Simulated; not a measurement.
# B2H (quartet): PBE, r2SCAN, PBE0, B3LYP, r2SCAN0, wB97X-V over vertical spin and charge gaps and displaced geometries, cc-pVTZ, part 2 of 3

Gaussian basis; cc-pVTZ, all electrons in the functionals. Earlier steps stand in the parts before.

### 16 PBE0, charge 0, quartet

File in.yaml:

```yaml
crystal:
  periodic: [false, false, false]
  atoms:
    - {symbol: B, position_ang: [0.000000, 0.000000, 0.114060]}
    - {symbol: B, position_ang: [0.000000, 0.000000, -1.406367]}
    - {symbol: H, position_ang: [0.000000, 0.000000, 1.292307]}
basis:
  gaussian: {orbitals: cc-pVTZ}
magnetization: {spin_polarized: true, initial_magnetization: 3}
hamiltonian: {xc: {name: PBE0}}
output: {orbitals: {seedname: orbitals}}
```

Command:

```sh
$ dft run in.yaml --threads 1 --pin off --events-out ev --progress --plain --max-ram 2393MiB
```

Standard output, shortened:

```text
Functional definition: PBE0
  name "PBE0"
  cite "Adamo & Barone, J. Chem. Phys. 110, 6158 (1999) doi:10.1063/1.478522"
  cite "Perdew, Burke & Ernzerhof, Phys. Rev. Lett. 77, 3865 (1996) doi:10.1103/PhysRevLett.77.3865"
  parent pbe
[...]
484 factors; their error is unknown
[...]
mean field -1361.46397162 eV, -50.0328781238 hartree, gradient 3.6e-5 eV, S^2 3.752769; 0 other end points of the search recorded, 0 dependent functions left out
reference -1361.46399860 eV, -50.0328791150 hartree; 7, 4 occupied and 67, 70 virtual orbitals, 484 factors
Total energy: -1361.46399860 eV, -50.0328791150 hartree
```

Wall time 0.82 s (1 thread of Intel Xeon 6975P-C, shared host).

From the report: ⟨S²⟩ of the determinant 3.753 (pure quartet: 3.75).

### 17 PBE0, charge 0, doublet

Edit in.yaml of step 16 so:

```diff
@@ -8,4 +8,4 @@
   gaussian: {orbitals: cc-pVTZ}
-magnetization: {spin_polarized: true, initial_magnetization: 3}
+magnetization: {spin_polarized: true, initial_magnetization: 1}
 hamiltonian: {xc: {name: PBE0}}
-output: {orbitals: {seedname: orbitals}}
+output: {forces: true, orbitals: {seedname: orbitals}}
```

Same command.

Standard output, shortened:

```text
Functional definition: PBE0
  name "PBE0"
  cite "Adamo & Barone, J. Chem. Phys. 110, 6158 (1999) doi:10.1063/1.478522"
  cite "Perdew, Burke & Ernzerhof, Phys. Rev. Lett. 77, 3865 (1996) doi:10.1103/PhysRevLett.77.3865"
  parent pbe
[...]
484 factors; their error is unknown
[...]
mean field -1360.89845031 eV, -50.0120955990 hartree, gradient 5.0e-6 eV, S^2 1.756961; 9 other end points of the search recorded, 0 dependent functions left out
[...]
reference -1360.89847484 eV, -50.0120965002 hartree; 6, 5 occupied and 68, 69 virtual orbitals, 484 factors
Total energy: -1360.89847484 eV, -50.0120965002 hartree
Atom 0 at     0.000000     0.000000     0.114060 Å, force     0.000000    -0.000000     0.107029 eV/Å
Atom 1 at     0.000000     0.000000    -1.406367 Å, force    -0.000000    -0.000000    -0.064434 eV/Å
Atom 2 at     0.000000     0.000000     1.292307 Å, force    -0.000000     0.000000    -0.042594 eV/Å
Dipole moment:     0.000000     0.000000     0.088436 e Å
```

Wall time 4.5 s (1 thread of Intel Xeon 6975P-C, shared host).

From the report: ⟨S²⟩ of the determinant 1.757 (pure doublet: 0.75). The determinant is far from a pure spin state, so its energy mixes those of several spin states (harmless only where they are near-degenerate, as at dissociation).

From charge 0, quartet: +54.6 kJ/mol.

### 18 PBE0, charge 0, sextet

Edit in.yaml of step 17 so:

```diff
@@ -8,3 +8,3 @@
   gaussian: {orbitals: cc-pVTZ}
-magnetization: {spin_polarized: true, initial_magnetization: 1}
+magnetization: {spin_polarized: true, initial_magnetization: 5}
 hamiltonian: {xc: {name: PBE0}}
```

Same command.

Standard output, shortened:

```text
Functional definition: PBE0
  name "PBE0"
  cite "Adamo & Barone, J. Chem. Phys. 110, 6158 (1999) doi:10.1063/1.478522"
  cite "Perdew, Burke & Ernzerhof, Phys. Rev. Lett. 77, 3865 (1996) doi:10.1103/PhysRevLett.77.3865"
  parent pbe
[...]
484 factors; their error is unknown
[...]
mean field -1352.95508796 eV, -49.7201824165 hartree, gradient 1.0e-5 eV, S^2 8.751087; 0 other end points of the search recorded, 0 dependent functions left out
[...]
reference -1352.95511351 eV, -49.7201833555 hartree; 8, 3 occupied and 66, 71 virtual orbitals, 484 factors
Total energy: -1352.95511351 eV, -49.7201833555 hartree
Atom 0 at     0.000000     0.000000     0.114060 Å, force    -0.000000     0.000000     4.067117 eV/Å
Atom 1 at     0.000000     0.000000    -1.406367 Å, force     0.000000    -0.000000    -5.595622 eV/Å
Atom 2 at     0.000000     0.000000     1.292307 Å, force     0.000000    -0.000000     1.528505 eV/Å
Dipole moment:     0.000000     0.000000     0.384191 e Å
```

Run time: 0.72 s. Hardware: 1 thread of Intel Xeon 6975P-C, shared host.

From the report: ⟨S²⟩ of the determinant 8.751 (pure sextet: 8.75).

From charge 0, quartet: +821.0 kJ/mol.

### 19 PBE0, charge 1, triplet

Edit in.yaml of step 18 so:

```diff
@@ -8,3 +8,4 @@
   gaussian: {orbitals: cc-pVTZ}
-magnetization: {spin_polarized: true, initial_magnetization: 5}
+total_charge: 1
+magnetization: {spin_polarized: true, initial_magnetization: 2}
 hamiltonian: {xc: {name: PBE0}}
```

The command is unchanged.

Standard output, shortened:

```text
Functional definition: PBE0
  name "PBE0"
  cite "Adamo & Barone, J. Chem. Phys. 110, 6158 (1999) doi:10.1063/1.478522"
  cite "Perdew, Burke & Ernzerhof, Phys. Rev. Lett. 77, 3865 (1996) doi:10.1103/PhysRevLett.77.3865"
  parent pbe
[...]
484 factors; their error is unknown
[...]
mean field -1351.77790977 eV, -49.6769219160 hartree, gradient 6.9e-6 eV, S^2 2.002174; 4 other end points of the search recorded, 0 dependent functions left out
[...]
reference -1351.77793692 eV, -49.6769229139 hartree; 6, 4 occupied and 68, 70 virtual orbitals, 484 factors
Total energy: -1351.77793692 eV, -49.6769229139 hartree
Atom 0 at     0.000000     0.000000     0.114060 Å, force    -0.000000    -0.000000     3.470239 eV/Å
Atom 1 at     0.000000     0.000000    -1.406367 Å, force     0.000000     0.000000    -3.339923 eV/Å
Atom 2 at     0.000000     0.000000     1.292307 Å, force     0.000000     0.000000    -0.130317 eV/Å
Dipole moment:     0.000000     0.000000    -0.010161 e Å
```

Run time: 2.1 s. Hardware: 1 thread of Intel Xeon 6975P-C, shared host.

From the report: ⟨S²⟩ of the determinant 2.002 (pure triplet: 2.00).

From charge 0, quartet: +934.6 kJ/mol.

The fields below are evaluated on a grid from the run's orbitals.

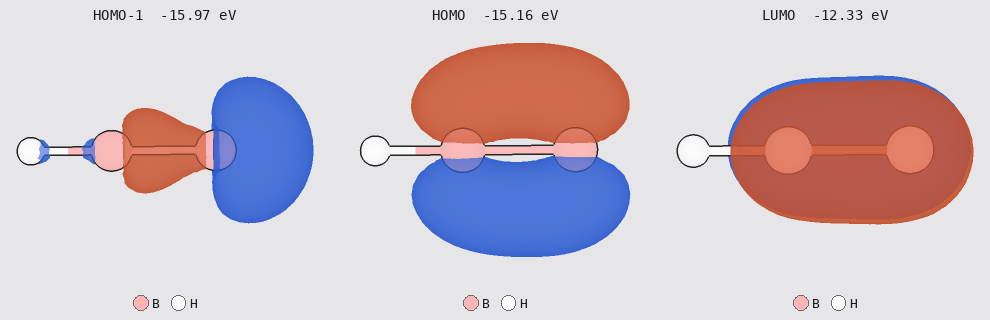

Frontier orbitals at PBE0/cc-pVTZ (alpha spin); each surface holds 70 % of the orbital's density, blue and red mark the sign.

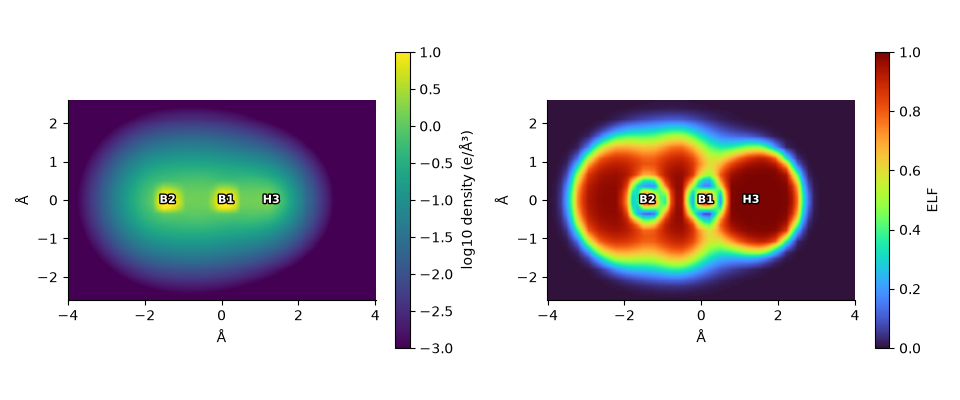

Density (left) and ELF (right) in a plane through or near 3 of the atoms.

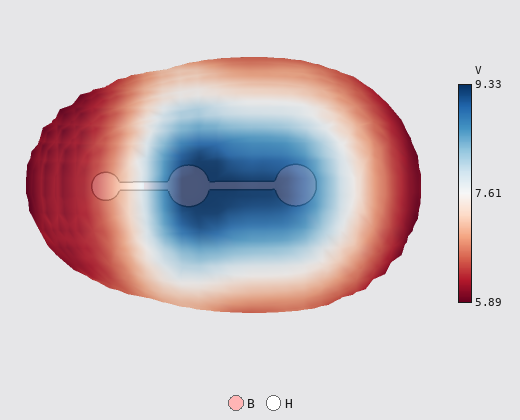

The potential that a unit positive charge feels on the 0.002 e/bohr³ surface, from 5.89 to 9.33 V.

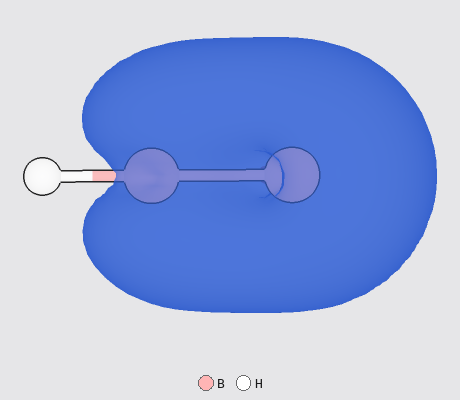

Spin density at ±0.03 e/Å³ (alpha excess blue, beta excess red).

### 20 PBE0, charge 1, quintet

Edit in.yaml of step 19 so:

```diff
@@ -9,3 +9,3 @@
 total_charge: 1
-magnetization: {spin_polarized: true, initial_magnetization: 2}
+magnetization: {spin_polarized: true, initial_magnetization: 4}
 hamiltonian: {xc: {name: PBE0}}
```

Launched as before.

Standard output, shortened:

```text
Functional definition: PBE0
  name "PBE0"
  cite "Adamo & Barone, J. Chem. Phys. 110, 6158 (1999) doi:10.1063/1.478522"
  cite "Perdew, Burke & Ernzerhof, Phys. Rev. Lett. 77, 3865 (1996) doi:10.1103/PhysRevLett.77.3865"
  parent pbe
[...]
484 factors; their error is unknown
[...]
mean field -1347.35069471 eV, -49.5142247636 hartree, gradient 2.5e-5 eV, S^2 6.001471; 0 other end points of the search recorded, 0 dependent functions left out
[...]
reference -1347.35072429 eV, -49.5142258504 hartree; 7, 3 occupied and 67, 71 virtual orbitals, 484 factors
Total energy: -1347.35072429 eV, -49.5142258504 hartree
Atom 0 at     0.000000     0.000000     0.114060 Å, force     0.000000     0.000000    -1.250867 eV/Å
Atom 1 at     0.000000     0.000000    -1.406367 Å, force    -0.000000    -0.000000    -1.485343 eV/Å
Atom 2 at     0.000000     0.000000     1.292307 Å, force     0.000000    -0.000000     2.736211 eV/Å
Dipole moment:     0.000000     0.000000     0.375383 e Å
```

Wall time 0.63 s (1 thread of Intel Xeon 6975P-C, shared host).

From the report: ⟨S²⟩ of the determinant 6.001 (pure quintet: 6.00).

From charge 0, quartet: +1361.7 kJ/mol.

### 21 PBE0, displaced geometry v1

File in.yaml:

```yaml
crystal:
  periodic: [false, false, false]
  atoms:
    - {symbol: B, position_ang: [-0.015433, -0.009008, 0.135700]}
    - {symbol: B, position_ang: [-0.016266, -0.025151, -1.395880]}
    - {symbol: H, position_ang: [0.031698, 0.034159, 1.260180]}
basis:
  gaussian: {orbitals: cc-pVTZ}
magnetization: {spin_polarized: true, initial_magnetization: 3}
hamiltonian: {xc: {name: PBE0}}
output: {orbitals: {seedname: orbitals}}
```

Same command.

Standard output, shortened:

```text
Functional definition: PBE0
  name "PBE0"
  cite "Adamo & Barone, J. Chem. Phys. 110, 6158 (1999) doi:10.1063/1.478522"
  cite "Perdew, Burke & Ernzerhof, Phys. Rev. Lett. 77, 3865 (1996) doi:10.1103/PhysRevLett.77.3865"
  parent pbe
[...]
484 factors; their error is unknown
[...]
mean field -1361.42252441 eV, -50.0313549668 hartree, gradient 3.0e-5 eV, S^2 3.752631; 0 other end points of the search recorded, 0 dependent functions left out
reference -1361.42255141 eV, -50.0313559590 hartree; 7, 4 occupied and 67, 70 virtual orbitals, 484 factors
Total energy: -1361.42255141 eV, -50.0313559590 hartree
```

Wall time 0.66 s (1 thread of Intel Xeon 6975P-C, shared host).

From the report: ⟨S²⟩ of the determinant 3.753 (pure quartet: 3.75).

From charge 0, quartet: +4.0 kJ/mol.

### 22 PBE0, displaced geometry v2

File in.yaml:

```yaml
crystal:
  periodic: [false, false, false]
  atoms:
    - {symbol: B, position_ang: [0.084376, 0.005225, 0.109058]}
    - {symbol: B, position_ang: [-0.080498, 0.013599, -1.399776]}
    - {symbol: H, position_ang: [-0.003878, -0.018825, 1.290718]}
basis:
  gaussian: {orbitals: cc-pVTZ}
magnetization: {spin_polarized: true, initial_magnetization: 3}
hamiltonian: {xc: {name: PBE0}}
output: {orbitals: {seedname: orbitals}}
```

Same command.

Standard output, shortened:

```text
Functional definition: PBE0
  name "PBE0"
  cite "Adamo & Barone, J. Chem. Phys. 110, 6158 (1999) doi:10.1063/1.478522"
  cite "Perdew, Burke & Ernzerhof, Phys. Rev. Lett. 77, 3865 (1996) doi:10.1103/PhysRevLett.77.3865"
  parent pbe
[...]
484 factors; their error is unknown
[...]
mean field -1361.43820810 eV, -50.0319313316 hartree, gradient 2.2e-5 eV, S^2 3.752958; 0 other end points of the search recorded, 0 dependent functions left out
reference -1361.43823497 eV, -50.0319323193 hartree; 7, 4 occupied and 67, 70 virtual orbitals, 484 factors
Total energy: -1361.43823497 eV, -50.0319323193 hartree
```

Wall time 0.57 s (1 thread of Intel Xeon 6975P-C, shared host).

From the report: ⟨S²⟩ of the determinant 3.753 (pure quartet: 3.75).

From charge 0, quartet: +2.5 kJ/mol.

The fields below are evaluated on a grid from the run's orbitals.

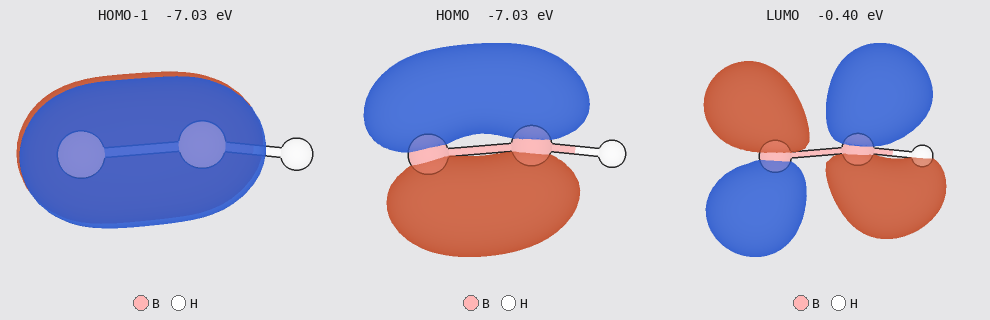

Frontier orbitals at PBE0/cc-pVTZ (alpha spin); each surface holds 70 % of the orbital's density, blue and red mark the sign.

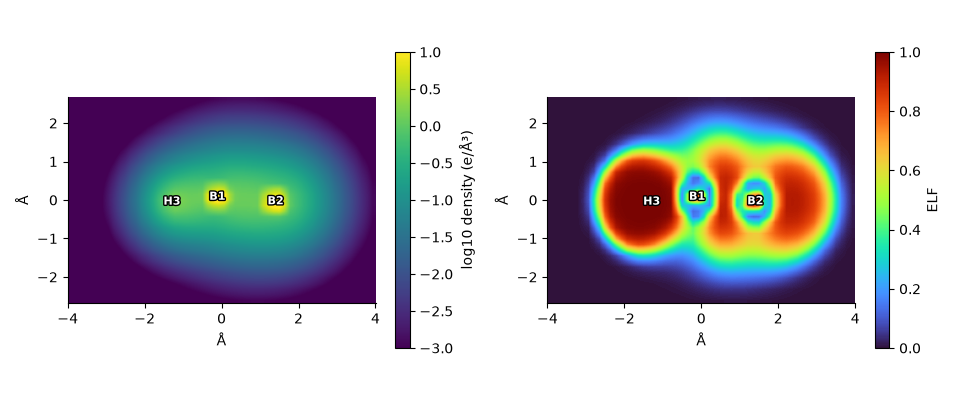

Density (left) and ELF (right) in a plane through or near 3 of the atoms.

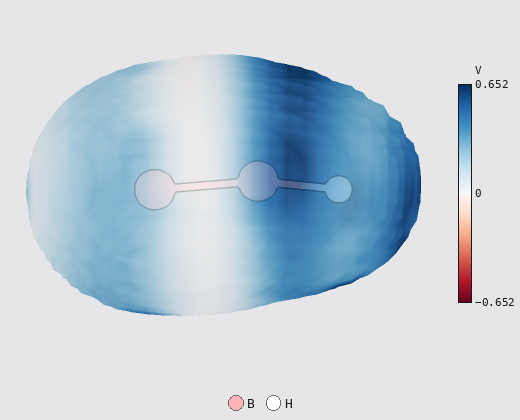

Electrostatic potential on the surface of density 0.002 e/bohr³; red is low, blue high. It runs from -0.01 V near B2 to 0.65 V near H3.

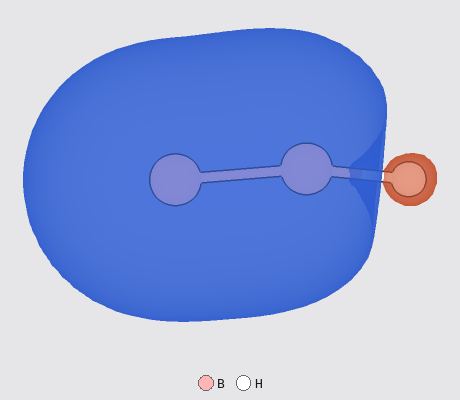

Spin density at ±0.02 e/Å³ (alpha excess blue, beta excess red).

### 23 B3LYP, charge 0, quartet

File in.yaml:

```yaml
crystal:
  periodic: [false, false, false]
  atoms:
    - {symbol: B, position_ang: [0.000000, 0.000000, 0.114060]}
    - {symbol: B, position_ang: [0.000000, 0.000000, -1.406367]}
    - {symbol: H, position_ang: [0.000000, 0.000000, 1.292307]}
basis:
  gaussian: {orbitals: cc-pVTZ}
magnetization: {spin_polarized: true, initial_magnetization: 3}
hamiltonian: {xc: {name: B3LYP}}
```

Same command.

Standard output, shortened:

```text
Functional definition: B3LYP
  name "B3LYP"
  cite "Stephens, Devlin, Chabalowski & Frisch, J. Phys. Chem. 98, 11623 (1994) doi:10.1021/j100096a001"
  cite "Becke, Phys. Rev. A 38, 3098 (1988) doi:10.1103/PhysRevA.38.3098"
  cite "Lee, Yang & Parr, Phys. Rev. B 37, 785 (1988) doi:10.1103/PhysRevB.37.785"
  cite "Vosko, Wilk & Nusair, Can. J. Phys. 58, 1200 (1980) doi:10.1139/p80-159"
[...]
484 factors; their error is unknown
[...]
mean field -1363.62923357 eV, -50.1124500326 hartree, gradient 2.4e-5 eV, S^2 3.752058; 0 other end points of the search recorded, 0 dependent functions left out
reference -1363.62942973 eV, -50.1124572415 hartree; 7, 4 occupied and 67, 70 virtual orbitals, 484 factors
Total energy: -1363.62942973 eV, -50.1124572415 hartree
```

It took 0.63 s on 1 thread of Intel Xeon 6975P-C, shared host.

From the report: ⟨S²⟩ of the determinant 3.752 (pure quartet: 3.75).

### 24 B3LYP, charge 0, doublet

Edit in.yaml of step 23 so:

```diff
@@ -8,3 +8,3 @@
   gaussian: {orbitals: cc-pVTZ}
-magnetization: {spin_polarized: true, initial_magnetization: 3}
+magnetization: {spin_polarized: true, initial_magnetization: 1}
 hamiltonian: {xc: {name: B3LYP}}
```

The command is unchanged.

Standard output, shortened:

```text
Functional definition: B3LYP
  name "B3LYP"
  cite "Stephens, Devlin, Chabalowski & Frisch, J. Phys. Chem. 98, 11623 (1994) doi:10.1021/j100096a001"
  cite "Becke, Phys. Rev. A 38, 3098 (1988) doi:10.1103/PhysRevA.38.3098"
  cite "Lee, Yang & Parr, Phys. Rev. B 37, 785 (1988) doi:10.1103/PhysRevB.37.785"
  cite "Vosko, Wilk & Nusair, Can. J. Phys. 58, 1200 (1980) doi:10.1139/p80-159"
[...]
484 factors; their error is unknown
[...]
mean field -1363.18733752 eV, -50.0962106522 hartree, gradient 5.5e-6 eV, S^2 1.755029; 9 other end points of the search recorded, 0 dependent functions left out
reference -1363.18752988 eV, -50.0962177213 hartree; 6, 5 occupied and 68, 69 virtual orbitals, 484 factors
Total energy: -1363.18752988 eV, -50.0962177213 hartree
```

Wall time 6 s (1 thread of Intel Xeon 6975P-C, shared host).

From the report: ⟨S²⟩ of the determinant 1.755 (pure doublet: 0.75). The determinant is far from a pure spin state, so its energy mixes those of several spin states (harmless only where they are near-degenerate, as at dissociation).

From charge 0, quartet: +42.6 kJ/mol.

### 25 B3LYP, charge 0, sextet

Edit in.yaml of step 24 so:

```diff
@@ -8,3 +8,3 @@
   gaussian: {orbitals: cc-pVTZ}
-magnetization: {spin_polarized: true, initial_magnetization: 1}
+magnetization: {spin_polarized: true, initial_magnetization: 5}
 hamiltonian: {xc: {name: B3LYP}}
```

Same command.

Standard output, shortened:

```text
Functional definition: B3LYP
  name "B3LYP"
  cite "Stephens, Devlin, Chabalowski & Frisch, J. Phys. Chem. 98, 11623 (1994) doi:10.1021/j100096a001"
  cite "Becke, Phys. Rev. A 38, 3098 (1988) doi:10.1103/PhysRevA.38.3098"
  cite "Lee, Yang & Parr, Phys. Rev. B 37, 785 (1988) doi:10.1103/PhysRevB.37.785"
  cite "Vosko, Wilk & Nusair, Can. J. Phys. 58, 1200 (1980) doi:10.1139/p80-159"
[...]
484 factors; their error is unknown
[...]
mean field -1354.85710838 eV, -49.7900803780 hartree, gradient 3.5e-5 eV, S^2 8.751855; 1 other end points of the search recorded, 0 dependent functions left out
reference -1354.85729507 eV, -49.7900872385 hartree; 8, 3 occupied and 66, 71 virtual orbitals, 484 factors
Total energy: -1354.85729507 eV, -49.7900872385 hartree
```

It took 0.78 s on 1 thread of Intel Xeon 6975P-C, shared host.

From the report: ⟨S²⟩ of the determinant 8.752 (pure sextet: 8.75).

From charge 0, quartet: +846.4 kJ/mol.

### 26 B3LYP, charge 1, triplet

Edit in.yaml of step 25 so:

```diff
@@ -8,3 +8,4 @@
   gaussian: {orbitals: cc-pVTZ}
-magnetization: {spin_polarized: true, initial_magnetization: 5}
+total_charge: 1
+magnetization: {spin_polarized: true, initial_magnetization: 2}
 hamiltonian: {xc: {name: B3LYP}}
```

The command is unchanged.

Standard output, shortened:

```text
Functional definition: B3LYP
  name "B3LYP"
  cite "Stephens, Devlin, Chabalowski & Frisch, J. Phys. Chem. 98, 11623 (1994) doi:10.1021/j100096a001"
  cite "Becke, Phys. Rev. A 38, 3098 (1988) doi:10.1103/PhysRevA.38.3098"
  cite "Lee, Yang & Parr, Phys. Rev. B 37, 785 (1988) doi:10.1103/PhysRevB.37.785"
  cite "Vosko, Wilk & Nusair, Can. J. Phys. 58, 1200 (1980) doi:10.1139/p80-159"
[...]
484 factors; their error is unknown
[...]
mean field -1354.07969057 eV, -49.7615108001 hartree, gradient 8.6e-6 eV, S^2 2.001724; 4 other end points of the search recorded, 0 dependent functions left out
reference -1354.07987831 eV, -49.7615176998 hartree; 6, 4 occupied and 68, 70 virtual orbitals, 484 factors
Total energy: -1354.07987831 eV, -49.7615176998 hartree
```

It took 1.9 s on 1 thread of Intel Xeon 6975P-C, shared host.

From the report: ⟨S²⟩ of the determinant 2.002 (pure triplet: 2.00).

From charge 0, quartet: +921.4 kJ/mol.

### 27 B3LYP, charge 1, quintet

Edit in.yaml of step 26 so:

```diff
@@ -9,3 +9,3 @@
 total_charge: 1
-magnetization: {spin_polarized: true, initial_magnetization: 2}
+magnetization: {spin_polarized: true, initial_magnetization: 4}
 hamiltonian: {xc: {name: B3LYP}}
```

Launched as before.

Standard output, shortened:

```text
Functional definition: B3LYP
  name "B3LYP"
  cite "Stephens, Devlin, Chabalowski & Frisch, J. Phys. Chem. 98, 11623 (1994) doi:10.1021/j100096a001"
  cite "Becke, Phys. Rev. A 38, 3098 (1988) doi:10.1103/PhysRevA.38.3098"
  cite "Lee, Yang & Parr, Phys. Rev. B 37, 785 (1988) doi:10.1103/PhysRevB.37.785"
  cite "Vosko, Wilk & Nusair, Can. J. Phys. 58, 1200 (1980) doi:10.1139/p80-159"
[...]
484 factors; their error is unknown
[...]
mean field -1349.39575958 eV, -49.5893795113 hartree, gradient 4.7e-5 eV, S^2 6.001989; 0 other end points of the search recorded, 0 dependent functions left out
reference -1349.39595192 eV, -49.5893865796 hartree; 7, 3 occupied and 67, 71 virtual orbitals, 484 factors
Total energy: -1349.39595192 eV, -49.5893865796 hartree
```

It took 0.57 s on 1 thread of Intel Xeon 6975P-C, shared host.

From the report: ⟨S²⟩ of the determinant 6.002 (pure quintet: 6.00).

From charge 0, quartet: +1373.3 kJ/mol.

### 28 B3LYP, displaced geometry v1

File in.yaml:

```yaml
crystal:
  periodic: [false, false, false]
  atoms:
    - {symbol: B, position_ang: [-0.015433, -0.009008, 0.135700]}
    - {symbol: B, position_ang: [-0.016266, -0.025151, -1.395880]}
    - {symbol: H, position_ang: [0.031698, 0.034159, 1.260180]}
basis:
  gaussian: {orbitals: cc-pVTZ}
magnetization: {spin_polarized: true, initial_magnetization: 3}
hamiltonian: {xc: {name: B3LYP}}
```

Same command.

Standard output, shortened:

```text
Functional definition: B3LYP
  name "B3LYP"
  cite "Stephens, Devlin, Chabalowski & Frisch, J. Phys. Chem. 98, 11623 (1994) doi:10.1021/j100096a001"
  cite "Becke, Phys. Rev. A 38, 3098 (1988) doi:10.1103/PhysRevA.38.3098"
  cite "Lee, Yang & Parr, Phys. Rev. B 37, 785 (1988) doi:10.1103/PhysRevB.37.785"
  cite "Vosko, Wilk & Nusair, Can. J. Phys. 58, 1200 (1980) doi:10.1139/p80-159"
[...]
484 factors; their error is unknown
[...]
mean field -1363.59550062 eV, -50.1112103697 hartree, gradient 6.7e-5 eV, S^2 3.751964; 0 other end points of the search recorded, 0 dependent functions left out
reference -1363.59569621 eV, -50.1112175573 hartree; 7, 4 occupied and 67, 70 virtual orbitals, 484 factors
Total energy: -1363.59569621 eV, -50.1112175573 hartree
```

Wall time 0.51 s (1 thread of Intel Xeon 6975P-C, shared host).

From the report: ⟨S²⟩ of the determinant 3.752 (pure quartet: 3.75).

From charge 0, quartet: +3.3 kJ/mol.

### 29 B3LYP, displaced geometry v2

File in.yaml:

```yaml
crystal:
  periodic: [false, false, false]
  atoms:
    - {symbol: B, position_ang: [0.084376, 0.005225, 0.109058]}
    - {symbol: B, position_ang: [-0.080498, 0.013599, -1.399776]}
    - {symbol: H, position_ang: [-0.003878, -0.018825, 1.290718]}
basis:
  gaussian: {orbitals: cc-pVTZ}
magnetization: {spin_polarized: true, initial_magnetization: 3}
hamiltonian: {xc: {name: B3LYP}}
```

Launched as before.

Standard output, shortened:

```text
Functional definition: B3LYP
  name "B3LYP"
  cite "Stephens, Devlin, Chabalowski & Frisch, J. Phys. Chem. 98, 11623 (1994) doi:10.1021/j100096a001"
  cite "Becke, Phys. Rev. A 38, 3098 (1988) doi:10.1103/PhysRevA.38.3098"
  cite "Lee, Yang & Parr, Phys. Rev. B 37, 785 (1988) doi:10.1103/PhysRevB.37.785"
  cite "Vosko, Wilk & Nusair, Can. J. Phys. 58, 1200 (1980) doi:10.1139/p80-159"
[...]
484 factors; their error is unknown
[...]
mean field -1363.60320578 eV, -50.1114935288 hartree, gradient 1.3e-5 eV, S^2 3.752186; 0 other end points of the search recorded, 0 dependent functions left out
reference -1363.60340136 eV, -50.1115007165 hartree; 7, 4 occupied and 67, 70 virtual orbitals, 484 factors
Total energy: -1363.60340136 eV, -50.1115007165 hartree
```

Wall time 0.48 s (1 thread of Intel Xeon 6975P-C, shared host).

From the report: ⟨S²⟩ of the determinant 3.752 (pure quartet: 3.75).

From charge 0, quartet: +2.5 kJ/mol.

(Continued in part 3 of 3.)
